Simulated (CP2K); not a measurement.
# NCO (nco radical): AM1

Aim: the vertical ionisation energy of NCO (nco radical) at AM1, from 2 runs. 

The calculation is run with CP2K 2026.2.

18 further runs of the same task are left out: 14 that didn't finish, 4 set aside as unsound or not needed.

**Experimental background.**

From NIST CCCBDB, for the gas: dipole moment 0.64 D.

How close the calculation comes is told below.

**1. Starting point**

NCO has 3 atoms, charge 0, and is taken as a doublet. As SMILES, `[N]=C=O`. Geometry: relaxed at PBE0-D4/def2-TZVP.

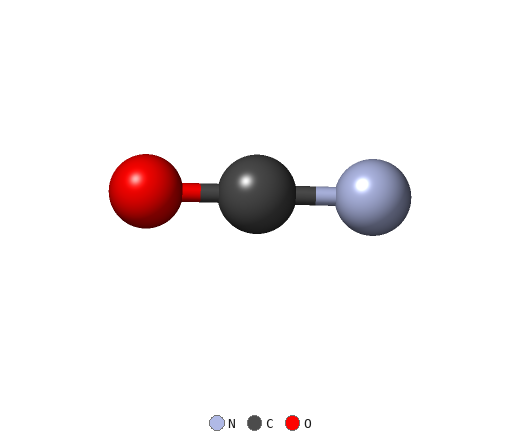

Viewed from a chosen angle; nitrogen light blue, carbon dark grey, oxygen red.

**2. The energy at AM1**

molecule.xyz reads:

```xyz
3

N      0.968200     0.423100     0.579200
C     -0.013800    -0.006000    -0.008300
O     -0.954400    -0.417100    -0.571000
```

molecule.inp reads:

```
&global
  project molecule
  run_type ENERGY
  print_level MEDIUM
&end global
&force_eval
  method Quickstep
  &dft
    charge 0
    multiplicity 2
    spin_polarized T
    # Quickstep
    &qs
      method AM1
      eps_default 1.0E-10
      &se
        &coulomb
          cutoff [angstrom] 50
          rc_range [angstrom] 0
        &end coulomb
        &exchange
          cutoff [angstrom] 50
          rc_range [angstrom] 0
        &end exchange
      &end se
    &end qs
    # isolated system
    &poisson
      periodic NONE
      poisson_solver ANALYTIC
    &end poisson
    &scf
      scf_guess ATOMIC
      eps_scf 1.0E-06
      max_scf 100
      added_mos 2
      &diagonalization
        algorithm STANDARD
      &end diagonalization
      &mixing
        method DIRECT_P_MIXING
        alpha 0.4
      &end mixing
    &end scf
    # extra output
    &print
      &moments
        periodic F
        reference COM
        max_moment 1
      &end moments
      &mo ON
        energies T
        occupation_numbers T
        ndigits 6
        &each
          qs_scf 0
        &end each
        add_last NUMERIC
      &end mo
      &hirshfeld OFF
      &end hirshfeld
    &end print
  &end dft
  &subsys
    &cell
      abc [angstrom] 13.9 12.8 13.2
      periodic NONE
    &end cell
    &topology
      coord_file_name molecule.xyz
      coord_file_format XYZ
      &center_coordinates
      &end center_coordinates
    &end topology
  &end subsys
&end force_eval
```

Command:

```bash
$ OMP_NUM_THREADS=1 cp2k.psmp -i molecule.inp -o molecule.out
```

Standard output:

```text
CP2K| version string:                                       CP2K version 2026.2
[...]
 GLOBAL| Method name                                                        CP2K
[...]
 GLOBAL| Run type                                                         ENERGY
[...]
                             - Atoms:                                          3
[...]
                             - Spherical basis functions:                     12
[...]
 Number of electrons:                                                          8
[...]
     1 P_Mix/Diag. 0.40E+00    0.0     0.45561831       -20.1882977677 -2.02E+01
[...]
    28 DIIS/Diag.  0.20E-06    0.0     0.00000043       -23.9834399349 -2.14E-12
  *** SCF run converged in    28 steps ***
  Core-core repulsion energy [eV]:                            587.75269405916117
  Core Hamiltonian energy [eV]:                             -1055.43362731040907
  Two-electron integral energy [eV]:                         -369.88331403414253
  Electronic energy [eV]:                                   -1240.37528432748036
  Total energy [eV]:                                         -652.62259026831919
  Atomic reference energy [eV]:                               654.21641405691776
  Heat of formation [kcal/mol]:                                36.75445262464471
[...]
 SE_DIPOLE| Moment [Debye]          0.53467936       0.23356607       0.31990663
 SE_DIPOLE| Derivative [a.u.]       0.00000000       0.00000000       0.00000000
 ENERGY| Total FORCE_EVAL ( QS ) energy [hartree]            -23.983439934866695
[...]
```

Run time: 0.26 s. Hardware: 1 thread of Arm Neoverse V2, shared host.

**3. The singlet cation, same level**

molecule.xyz is that of step 2.

mol.inp reads:

```
&GLOBAL
   PROJECT_NAME mol
   RUN_TYPE ENERGY
   PRINT_LEVEL MEDIUM
&END GLOBAL
&FORCE_EVAL
   METHOD Quickstep
   &DFT
      CHARGE 1
      MULTIPLICITY 1
      &QS
         METHOD AM1
         EPS_DEFAULT 1.0E-10
         &SE
            &COULOMB
               CUTOFF [angstrom] 50
               RC_RANGE [angstrom] 0
            &END COULOMB
            &EXCHANGE
               CUTOFF [angstrom] 50
               RC_RANGE [angstrom] 0
            &END EXCHANGE
         &END SE
      &END QS
      &POISSON
         PERIODIC NONE
         POISSON_SOLVER ANALYTIC
      &END POISSON
      &SCF
         SCF_GUESS ATOMIC
         EPS_SCF 1.0E-06
         MAX_SCF 100
         ADDED_MOS 2
         &DIAGONALIZATION
            ALGORITHM STANDARD
         &END DIAGONALIZATION
         &MIXING
            METHOD DIRECT_P_MIXING
            ALPHA 0.4
         &END MIXING
      &END SCF
      &PRINT
         &MOMENTS
            PERIODIC F
            REFERENCE COM
            MAX_MOMENT 1
         &END MOMENTS
         &MO ON
            ENERGIES T
            OCCUPATION_NUMBERS T
            NDIGITS 6
            &EACH
               QS_SCF 0
            &END EACH
            ADD_LAST NUMERIC
         &END MO
         &HIRSHFELD OFF
         &END HIRSHFELD
      &END PRINT
   &END DFT
   &SUBSYS
      &CELL
         ABC [angstrom] 13.9 12.8 13.2
         PERIODIC NONE
      &END CELL
      &TOPOLOGY
         COORD_FILE_NAME molecule.xyz
         COORD_FILE_FORMAT XYZ
         &CENTER_COORDINATES
         &END CENTER_COORDINATES
      &END TOPOLOGY
   &END SUBSYS
&END FORCE_EVAL
```

Command:

```bash
$ OMP_NUM_THREADS=1 cp2k.psmp mol.inp > mol.out
```

Standard output:

```text
CP2K| version string:                                       CP2K version 2026.2
[...]
 GLOBAL| Method name                                                        CP2K
[...]
 GLOBAL| Run type                                                         ENERGY
[...]
                             - Atoms:                                          3
[...]
                             - Spherical basis functions:                     12
[...]
 Number of electrons:                                                         14
[...]
     1 P_Mix/Diag. 0.40E+00    0.0     0.85864171       -19.5843004305 -1.96E+01
[...]
    18 DIIS/Diag.  0.21E-06    0.0     0.00000033       -23.5212052707 -9.56E-13
  *** SCF run converged in    18 steps ***
  Core-core repulsion energy [eV]:                            587.75269405916117
  Core Hamiltonian energy [eV]:                              -992.00714370513231
  Two-electron integral energy [eV]:                         -471.58019148573840
  Electronic energy [eV]:                                   -1227.79723944800139
  Total energy [eV]:                                         -640.04454538884033
  Atomic reference energy [eV]:                               654.21641405691776
  Heat of formation [kcal/mol]:                               326.81108118077202
[...]
 SE_DIPOLE| Moment [Debye]         -0.62609104      -0.27368064      -0.37453552
 SE_DIPOLE| Derivative [a.u.]       0.00000000       0.00000000       0.00000000
 ENERGY| Total FORCE_EVAL ( QS ) energy [hartree]            -23.521205270662055
[...]
```

It took 0.24 s on 1 thread of Arm Neoverse V2, shared host.

**4. What came out**

At AM1:

| quantity | value |
| --- | --- |
| doublet NCO: total energy | -23.98344 Eh |
| doublet NCO: dipole moment | 0.67 D |
| doublet NCO: HOMO energy (highest over α and β) | -11.37 eV |
| doublet NCO: LUMO energy (lowest over α and β) | -2.64 eV |
| doublet NCO: heat of formation | 36.8 kcal/mol |
| singlet cation: total energy | -23.52121 Eh |
| singlet cation: HOMO energy | -20.36 eV |
| singlet cation: LUMO energy | -12.31 eV |
| singlet cation: HOMO–LUMO gap | 8.05 eV |
| singlet cation: heat of formation | 326.8 kcal/mol |
| vertical ionisation energy (to the singlet cation) | 12.578 eV |

What this shows: The vertical ionisation energy comes to 12.58 eV (290 kcal/mol). Only the singlet of the ionised species was computed; a triplet could lie lower. The measured dipole moment is 0.64 D (NIST CCCBDB); the computed value is 0.03 D (4 %) too high.
